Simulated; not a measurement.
# Collinear magnetic orders of LiMnN2, part 2 of 3

A self-consistent run ends on one state, which hangs on the start. Several orders of LiMnN2 are therefore started and their energies compared.

Plane-wave spin-polarised DFT; first run at PBEsol with U = 4 eV on Mn d; each input names its own settings.

So far, largest site moment (μB): step 2 (run 1 (ferro ++)) 2.07.

### Step 3. Run 2 (antiferro +−)

Level of this step: PBEsol with U = 4 eV on Mn d; plane-wave spin-polarised DFT, collinear, default PAW files, self-consistent single point.

Now an order with opposed moments, at the same cutoff and smearing.

To compare like with like, the orbital state of the lowest run so far is carried over.

input.yaml reads:

```yaml
crystal:
  lattice:
    - [-2.2806903281, 2.2806903281, 4.1960619754]
    - [2.2806903281, -2.2806903281, 4.1960619754]
    - [2.2806903281, 2.2806903281, -4.1960619754]
  atoms:
    - { symbol: Li, position: [0.25, 0.75, 0.5] }
    - { symbol: Li, position: [0.5, 0.5, 0.0] }
    - { symbol: Mn, position: [0.75, 0.25, 0.5], spin: 4.5 }
    - { symbol: Mn, position: [0.0, 0.0, 0.0], spin: -4.5 }
    - { symbol: "N", position: [0.375, 0.943481, 0.068481] }
    - { symbol: "N", position: [0.875, 0.306519, 0.931519] }
    - { symbol: "N", position: [0.056519, 0.125, 0.431519] }
    - { symbol: "N", position: [0.693481, 0.625, 0.568481] }
magnetization:
  spin_polarized: true
kpoints:
  mp_grid: { grid: [8, 8, 8] }
hamiltonian:
  xc: pbesol
  hubbard:
    occupation_matrices:
      a2_more:
        matrix:
          - [0.9067, 0.0, 0.0, 0.0, 0.0]
          - [0.0, 0.7233, 0.0, 0.0, 0.0]
          - [0.0, 0.0, 0.7233, 0.0, 0.0]
          - [0.0, 0.0, 0.0, 0.8801, 0.0919]
          - [0.0, 0.0, 0.0, 0.0919, 0.7981]
      a2_less:
        matrix:
          - [0.2243, 0.0, 0.0, 0.0, 0.0]
          - [0.0, 0.3763, 0.0, 0.0, 0.0]
          - [0.0, 0.0, 0.3763, 0.0, 0.0]
          - [0.0, 0.0, 0.0, 0.2269, -0.0834]
          - [0.0, 0.0, 0.0, -0.0834, 0.3177]
      a3_more:
        matrix:
          - [0.9067, 0.0, 0.0, 0.0, 0.0]
          - [0.0, 0.7233, 0.0, 0.0, 0.0]
          - [0.0, 0.0, 0.7233, 0.0, 0.0]
          - [0.0, 0.0, 0.0, 0.8801, -0.0919]
          - [0.0, 0.0, 0.0, -0.0919, 0.7981]
      a3_less:
        matrix:
          - [0.2243, 0.0, 0.0, 0.0, 0.0]
          - [0.0, 0.3763, 0.0, 0.0, 0.0]
          - [0.0, 0.0, 0.3763, 0.0, 0.0]
          - [0.0, 0.0, 0.0, 0.2269, 0.0834]
          - [0.0, 0.0, 0.0, 0.0834, 0.3177]
    sites:
      - { site: 2, l: d, u_eff: 4.0, starting_ns: [{ spin: up, occupation_matrix: a2_more }, { spin: down, occupation_matrix: a2_less }] }
      - { site: 3, l: d, u_eff: 4.0, starting_ns: [{ spin: up, occupation_matrix: a3_less }, { spin: down, occupation_matrix: a3_more }] }
    projectors: ortho-atomic
scf:
  occupations: { method: fermi_dirac, width: 0.1 }
  lower_state_search: "off"
checkpoint:
  write: ground.run
  compress: false
  write_wavefunctions: false
  write_every: 100000
```

Started as:

```bash
$ dft run input.yaml --threads 4 --pin off --max-ram 8192MiB --backend cpu --events-out ev --progress --plain --runs-dir out
```

Numbers of over 12 decimals in the logs are rounded to 6 here.

Output:

```text
[...]
Crystal: 8 atoms, lattice volume = 87.304 Å³
Basis set: ecut = 420 eV, 1687 PW (Γ)
Bands: 41, of which v1, the nominal top of the filled ones, is band 28 counted from 1 (27 counted from 0)
Symmetry: 4 space group operations
[...]
k-points: 78 of 512 (time reversal used)
[...]
Starting moments: Σ|m| = 9 μB on 2 of 8 sites
Starting magnetic order: altermagnet, g-wave, planar spin-momentum locking; spin-degenerate planes through Γ normal to [0 1 1], [1 -1 0], [1 0 1], [1 1 2] of the run's lattice
[...]
SCF iter   1: F=—  HF=-9650.904339 eV  |F-HF|=—  |Δ(HF+E_count)|=         —  Δρ=1.03e-1 (↑1.03e-1 ↓1.03e-1)  dr2=9.42e0  dr2_m=6.56e0  M=0.000 μB ∫|m|=5.789 μB  β_m=0.30  ethr=3.10e-3  ⟨swp⟩=4.8  Hψ=21996  notcnv=0  defer=384
[...]
SCF iter  19: F=-9652.033635 eV  HF=-9652.033635 eV  |F-HF|=8.75e-9  |Δ(HF+E_count)|=   1.82e-8  Δρ=2.22e-6 (↑2.22e-6 ↓2.21e-6)  dr2=1.50e-8  dr2_m=3.18e-10  M=-0.000 μB ∫|m|=3.453 μB  ethr=1.79e-10  ⟨swp⟩=2.0  Hψ=11404  notcnv=0
SCF 1 converged in 19 iterations: F = -9652.033635 eV  dr2 = 1.50e-8
[...]
SCF converged after 19 iterations
Magnetization: -0.0000 μB (28.0000 up, 28.0000 down)
Absolute magnetization: 3.4569 μB (∫|ρ↑−ρ↓|, with the PAW one-centre terms)
[...]
Per-site moments (μB) at R_I (Å): [(-0.000341051, 0.876133), (0.000341046, 0.876133), (1.333031, 0.724682), (-1.333030, 0.724682), (-3.00774953638704e-7, 0.724682), (-3.007749534594914e-7, 0.724682), (-3.00774953320666e-7, 0.724682), (-3.0077495365809836e-7, 0.724682)]
Free energy (F): -9652.033635 eV
[...]
Internal energy: -9651.978936 eV  (E = F + TS)
E sigma→0 (E₀):  -9652.006285 eV
Entropy (-TS):   -0.054698 eV (-6.837 meV/atom)
Fermi energy:    7.465943 eV
[...]
--- Specified on-site occupations, and those of the state reported ---
  electrons in the specified blocks: 11.1060 specified, 11.2624 found
  site 3 (l=d) ↑: largest change of an orbital's occupation 0.1666; electrons 1.5215 specified, 2.0286 found; spectral distance 0.2502
  site 2 (l=d) ↓: largest change of an orbital's occupation 0.1666; electrons 1.5215 specified, 2.0286 found; spectral distance 0.2502
[...]
Occupation matrices written to <dir>
```

It took 23 s on 4 threads of Arm Neoverse V2, shared host; peak memory 0.75 GiB; 91 s of CPU time.

Site moment by atom:

| atom | site moment (μB) |
| --- | --- |
| Li1 | 0.00 |
| Li2 | 0.00 |
| Mn3 | 1.33 |
| Mn4 | -1.33 |
| N5 | 0.00 |
| N6 | 0.00 |
| N7 | 0.00 |
| N8 | 0.00 |

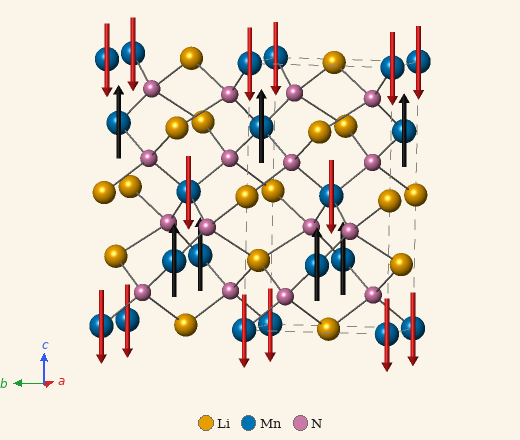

Site moment as arrows, the longest 1.33 μB. Up and down stand for the sign. Arrows give size and sign along the axis of quantisation, drawn up and down the page. The two directions have two colours. Bonds to atoms that aren't drawn are left out. 1×2×1 conventional cells are drawn. Some periodic images of atoms are drawn too.

The run ends antiferromagnetic, with moments up to 1.33 μB, 80.8 meV an atom above the first run in free energy.

### Step 4. Run 3 (antiferro q=(0,1/2,0) +−−+)

Wavevectors q are in fractions of the reciprocal vectors of the first cell as typed.

The shells start from the occupation matrices of the lowest run so far, in the hope that the orders share one orbital state.

The cell is doubled to 16 atoms to hold this order.

input.yaml reads:

```yaml
crystal:
  lattice:
    - [-2.2806903281, 2.2806903281, 4.1960619754]
    - [4.5613806562, -4.5613806562, 8.3921239508]
    - [2.2806903281, 2.2806903281, -4.1960619754]
  atoms:
    - { symbol: Li, position: [0.25, 0.375, 0.5] }
    - { symbol: Li, position: [0.25, 0.875, 0.5] }
    - { symbol: Li, position: [0.5, 0.25, 0.0] }
    - { symbol: Li, position: [0.5, 0.75, 0.0] }
    - { symbol: Mn, position: [0.75, 0.125, 0.5], spin: 4.5 }
    - { symbol: Mn, position: [0.75, 0.625, 0.5], spin: -4.5 }
    - { symbol: Mn, position: [0.0, 0.0, 0.0], spin: -4.5 }
    - { symbol: Mn, position: [0.0, 0.5, 0.0], spin: 4.5 }
    - { symbol: "N", position: [0.375, 0.4717405, 0.068481] }
    - { symbol: "N", position: [0.375, 0.9717405, 0.068481] }
    - { symbol: "N", position: [0.875, 0.1532595, 0.931519] }
    - { symbol: "N", position: [0.875, 0.6532595, 0.931519] }
    - { symbol: "N", position: [0.056519, 0.0625, 0.431519] }
    - { symbol: "N", position: [0.056519, 0.5625, 0.431519] }
    - { symbol: "N", position: [0.693481, 0.3125, 0.568481] }
    - { symbol: "N", position: [0.693481, 0.8125, 0.568481] }
magnetization:
  spin_polarized: true
kpoints:
  mp_grid: { grid: [8, 4, 8] }
hamiltonian:
  xc: pbesol
  hubbard:
    occupation_matrices:
      a2_more:
        matrix:
          - [0.9067, 0.0, 0.0, 0.0, 0.0]
          - [0.0, 0.7233, 0.0, 0.0, 0.0]
          - [0.0, 0.0, 0.7233, 0.0, 0.0]
          - [0.0, 0.0, 0.0, 0.8801, 0.0919]
          - [0.0, 0.0, 0.0, 0.0919, 0.7981]
      a2_less:
        matrix:
          - [0.2243, 0.0, 0.0, 0.0, 0.0]
          - [0.0, 0.3763, 0.0, 0.0, 0.0]
          - [0.0, 0.0, 0.3763, 0.0, 0.0]
          - [0.0, 0.0, 0.0, 0.2269, -0.0834]
          - [0.0, 0.0, 0.0, -0.0834, 0.3177]
      a3_more:
        matrix:
          - [0.9067, 0.0, 0.0, 0.0, 0.0]
          - [0.0, 0.7233, 0.0, 0.0, 0.0]
          - [0.0, 0.0, 0.7233, 0.0, 0.0]
          - [0.0, 0.0, 0.0, 0.8801, -0.0919]
          - [0.0, 0.0, 0.0, -0.0919, 0.7981]
      a3_less:
        matrix:
          - [0.2243, 0.0, 0.0, 0.0, 0.0]
          - [0.0, 0.3763, 0.0, 0.0, 0.0]
          - [0.0, 0.0, 0.3763, 0.0, 0.0]
          - [0.0, 0.0, 0.0, 0.2269, 0.0834]
          - [0.0, 0.0, 0.0, 0.0834, 0.3177]
    sites:
      - { site: 4, l: d, u_eff: 4.0, starting_ns: [{ spin: up, occupation_matrix: a2_more }, { spin: down, occupation_matrix: a2_less }] }
      - { site: 5, l: d, u_eff: 4.0, starting_ns: [{ spin: up, occupation_matrix: a2_less }, { spin: down, occupation_matrix: a2_more }] }
      - { site: 6, l: d, u_eff: 4.0, starting_ns: [{ spin: up, occupation_matrix: a3_less }, { spin: down, occupation_matrix: a3_more }] }
      - { site: 7, l: d, u_eff: 4.0, starting_ns: [{ spin: up, occupation_matrix: a3_more }, { spin: down, occupation_matrix: a3_less }] }
    projectors: ortho-atomic
scf:
  occupations: { method: fermi_dirac, width: 0.1 }
  lower_state_search: "off"
checkpoint:
  write: ground.run
  compress: false
  write_wavefunctions: false
  write_every: 100000
```

Output:

```text
[...]
Crystal: 16 atoms, lattice volume = 174.608 Å³
Basis set: ecut = 420 eV, 3407 PW (Γ)
Bands: 81, of which v1, the nominal top of the filled ones, is band 56 counted from 1 (55 counted from 0)
Symmetry: 2 space group operations
[...]
k-points: 78 of 256 (time reversal used)
[...]
Starting moments: Σ|m| = 18 μB on 4 of 16 sites
[...]
Free energy (F): -19304.360625 eV
[...]
Internal energy: -19304.234905 eV  (E = F + TS)
E sigma→0 (E₀):  -19304.297765 eV
Entropy (-TS):   -0.125720 eV (-7.858 meV/atom)
Fermi energy:    7.448832 eV
[...]
--- Specified on-site occupations, and those of the state reported ---
  electrons in the specified blocks: 22.2120 specified, 22.5059 found
[...]
Occupation matrices written to <dir>
[key lines of the parts left out:]
SCF converged after 20 iterations
Magnetization: 0.0000 μB (56.0000 up, 56.0000 down)
```

Elapsed: 57 s, on 4 threads; peak memory 1.8 GiB.

Site moment by atom:

| atom | site moment (μB) |
| --- | --- |
| Li1 | 0.00 |
| Li2 | 0.00 |
| Li3 | 0.00 |
| Li4 | 0.00 |
| Mn5 | 1.50 |
| Mn6 | -1.50 |
| Mn7 | -1.50 |
| Mn8 | 1.50 |
| N9 | 0.00 |
| N10 | 0.00 |
| N11 | 0.00 |
| N12 | 0.00 |
| N13 | 0.00 |
| N14 | 0.00 |
| N15 | -0.20 |
| N16 | 0.20 |

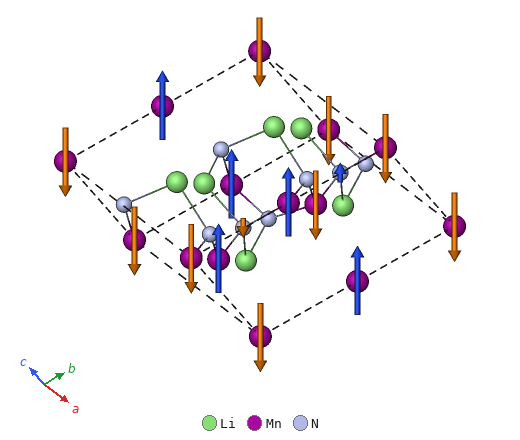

Site moment as arrows, the longest 1.50 μB. Up and down stand for the sign. Arrows give size and sign along the axis of quantisation, drawn up and down the page. Each arrow also spans its atom, so small moments look longer than they are. The two directions have two colours. Bonds to atoms that aren't drawn are left out. Some periodic images of atoms are drawn too.

The run ends antiferromagnetic, with moments up to 1.50 μB, 62.5 meV an atom above the first run in free energy.

### Step 5. Run 4 (antiferro q=(1/2,1/2,1/2) +−+−)

The density is converged from the given moments; the state reached depends on that start.

The shells start from the occupation matrices of the lowest run so far, in the hope that the orders share one orbital state.

The cell is doubled to 16 atoms to hold this order.

This run holds the same structure in another cell (a 5.292 → 10.585 Å, b 10.585 → 8.392 Å, c 5.292 → 4.561 Å, α 128.9 → 90.0°, β 128.9 → 64.5°, γ 75.1 → 37.5°).

input.yaml reads:

```yaml
crystal:
  lattice:
    - [-4.5613806562, 4.5613806562, 8.3921239508]
    - [0.0, 0.0, 8.3921239508]
    - [0.0, 4.5613806562, 0.0]
  atoms:
    - { symbol: Li, position: [0.5, 0.75, 0.5] }
    - { symbol: Li, position: [0.0, 0.75, 0.5] }
    - { symbol: Li, position: [0.0, 0.5, 0.0] }
    - { symbol: Li, position: [0.5, 0.5, 0.0] }
    - { symbol: Mn, position: [0.0, 0.25, 0.5], spin: 4.5 }
    - { symbol: Mn, position: [0.5, 0.25, 0.5], spin: -4.5 }
    - { symbol: Mn, position: [0.0, 0.0, 0.0], spin: 4.5 }
    - { symbol: Mn, position: [0.5, 0.0, 0.0], spin: -4.5 }
    - { symbol: "N", position: [0.681519, 0.943481, 0.068481] }
    - { symbol: "N", position: [0.181519, 0.943481, 0.068481] }
    - { symbol: "N", position: [0.818481, 0.306519, 0.931519] }
    - { symbol: "N", position: [0.318481, 0.306519, 0.931519] }
    - { symbol: "N", position: [0.75, 0.125, 0.431519] }
    - { symbol: "N", position: [0.25, 0.125, 0.431519] }
    - { symbol: "N", position: [0.75, 0.625, 0.568481] }
    - { symbol: "N", position: [0.25, 0.625, 0.568481] }
magnetization:
  spin_polarized: true
kpoints:
  mp_grid: { grid: [4, 8, 8] }
hamiltonian:
  xc: pbesol
  hubbard:
    occupation_matrices:
      a2_more:
        matrix:
          - [0.9067, 0.0, 0.0, 0.0, 0.0]
          - [0.0, 0.7233, 0.0, 0.0, 0.0]
          - [0.0, 0.0, 0.7233, 0.0, 0.0]
          - [0.0, 0.0, 0.0, 0.8801, 0.0919]
          - [0.0, 0.0, 0.0, 0.0919, 0.7981]
      a2_less:
        matrix:
          - [0.2243, 0.0, 0.0, 0.0, 0.0]
          - [0.0, 0.3763, 0.0, 0.0, 0.0]
          - [0.0, 0.0, 0.3763, 0.0, 0.0]
          - [0.0, 0.0, 0.0, 0.2269, -0.0834]
          - [0.0, 0.0, 0.0, -0.0834, 0.3177]
      a3_more:
        matrix:
          - [0.9067, 0.0, 0.0, 0.0, 0.0]
          - [0.0, 0.7233, 0.0, 0.0, 0.0]
          - [0.0, 0.0, 0.7233, 0.0, 0.0]
          - [0.0, 0.0, 0.0, 0.8801, -0.0919]
          - [0.0, 0.0, 0.0, -0.0919, 0.7981]
      a3_less:
        matrix:
          - [0.2243, 0.0, 0.0, 0.0, 0.0]
          - [0.0, 0.3763, 0.0, 0.0, 0.0]
          - [0.0, 0.0, 0.3763, 0.0, 0.0]
          - [0.0, 0.0, 0.0, 0.2269, 0.0834]
          - [0.0, 0.0, 0.0, 0.0834, 0.3177]
    sites:
      - { site: 4, l: d, u_eff: 4.0, starting_ns: [{ spin: up, occupation_matrix: a2_more }, { spin: down, occupation_matrix: a2_less }] }
      - { site: 5, l: d, u_eff: 4.0, starting_ns: [{ spin: up, occupation_matrix: a2_less }, { spin: down, occupation_matrix: a2_more }] }
      - { site: 6, l: d, u_eff: 4.0, starting_ns: [{ spin: up, occupation_matrix: a3_more }, { spin: down, occupation_matrix: a3_less }] }
      - { site: 7, l: d, u_eff: 4.0, starting_ns: [{ spin: up, occupation_matrix: a3_less }, { spin: down, occupation_matrix: a3_more }] }
    projectors: ortho-atomic
scf:
  occupations: { method: fermi_dirac, width: 0.1 }
  lower_state_search: "off"
checkpoint:
  write: ground.run
  compress: false
  write_wavefunctions: false
  write_every: 100000
```

Output:

```text
[...]
Free energy (F): -19304.660537 eV
[...]
Internal energy: -19304.529073 eV  (E = F + TS)
E sigma→0 (E₀):  -19304.594805 eV
Entropy (-TS):   -0.131464 eV (-8.216 meV/atom)
Fermi energy:    7.469104 eV
[...]
--- Specified on-site occupations, and those of the state reported ---
  electrons in the specified blocks: 22.2120 specified, 22.4681 found
[...]
Occupation matrices written to <dir>
[key lines of the parts left out:]
SCF converged after 18 iterations
Magnetization: 0.0000 μB (56.0000 up, 56.0000 down)
```

It took 39 s on 4 threads; peak memory 1.5 GiB; 2.6 min of CPU time.

The run ends antiferromagnetic, with moments up to 1.65 μB, 43.7 meV an atom above the first run in free energy.

### Step 6. Run 5 (antiferro q=(0,1/2,0) +−+−)

The density is converged from the given moments; the state reached depends on that start.

To compare like with like, the orbital state of the lowest run so far is carried over.

This order needs a doubled cell of 16 atoms.

input.yaml, the sections that differ from step 5:

```yaml
crystal:
  lattice:
    - [-2.2806903281, 2.2806903281, 4.1960619754]
    - [4.5613806562, -4.5613806562, 8.3921239508]
    - [2.2806903281, 2.2806903281, -4.1960619754]
  atoms:
    - { symbol: Li, position: [0.25, 0.375, 0.5] }
    - { symbol: Li, position: [0.25, 0.875, 0.5] }
    - { symbol: Li, position: [0.5, 0.25, 0.0] }
    - { symbol: Li, position: [0.5, 0.75, 0.0] }
    - { symbol: Mn, position: [0.75, 0.125, 0.5], spin: 4.5 }
    - { symbol: Mn, position: [0.75, 0.625, 0.5], spin: -4.5 }
    - { symbol: Mn, position: [0.0, 0.0, 0.0], spin: 4.5 }
    - { symbol: Mn, position: [0.0, 0.5, 0.0], spin: -4.5 }
    - { symbol: "N", position: [0.375, 0.4717405, 0.068481] }
    - { symbol: "N", position: [0.375, 0.9717405, 0.068481] }
    - { symbol: "N", position: [0.875, 0.1532595, 0.931519] }
    - { symbol: "N", position: [0.875, 0.6532595, 0.931519] }
    - { symbol: "N", position: [0.056519, 0.0625, 0.431519] }
    - { symbol: "N", position: [0.056519, 0.5625, 0.431519] }
    - { symbol: "N", position: [0.693481, 0.3125, 0.568481] }
    - { symbol: "N", position: [0.693481, 0.8125, 0.568481] }
kpoints:
  mp_grid: { grid: [8, 4, 8] }
# magnetization, hamiltonian, scf, checkpoint: as in step 5
```

Output:

```text
[...]
Crystal: 16 atoms, lattice volume = 174.608 Å³
Basis set: ecut = 420 eV, 3407 PW (Γ)
Bands: 81, of which v1, the nominal top of the filled ones, is band 56 counted from 1 (55 counted from 0)
Symmetry: 2 space group operations
[...]
k-points: 78 of 256 (time reversal used)
[...]
Starting moments: Σ|m| = 18 μB on 4 of 16 sites
[...]
Free energy (F): -19305.029057 eV
[...]
Internal energy: -19304.919682 eV  (E = F + TS)
E sigma→0 (E₀):  -19304.974369 eV
Entropy (-TS):   -0.109375 eV (-6.836 meV/atom)
Fermi energy:    7.525801 eV
[...]
--- Specified on-site occupations, and those of the state reported ---
  electrons in the specified blocks: 22.2120 specified, 22.3717 found
[...]
Occupation matrices written to <dir>
[key lines of the parts left out:]
SCF converged after 18 iterations
Magnetization: 0.0000 μB (56.0000 up, 56.0000 down)
```

The job ended after 48 s (4 threads; peak memory 1.8 GiB; 3.1 min of CPU time).

The run ends antiferromagnetic, with moments up to 1.86 μB, 20.7 meV an atom above the first run in free energy.

(Part 2 of 3 ends here.)

[Logs and program files are shortened in this print: banners, set-up blocks, solver, clock and traceback lines can be left out without a mark of their own.]

[Logs are printed without paths, hosts, clocks, repeated set-up lines and the standing remarks that a program may print on its own settings, such as how far it seeks lower states.]

[Hosts, paths, dates, database ids (printed as entryN), source tags and the programs' standing remarks are cut or masked in the printed files.]

[Where a cell is said to come from a database of computed structures, the database is the Materials Project.]
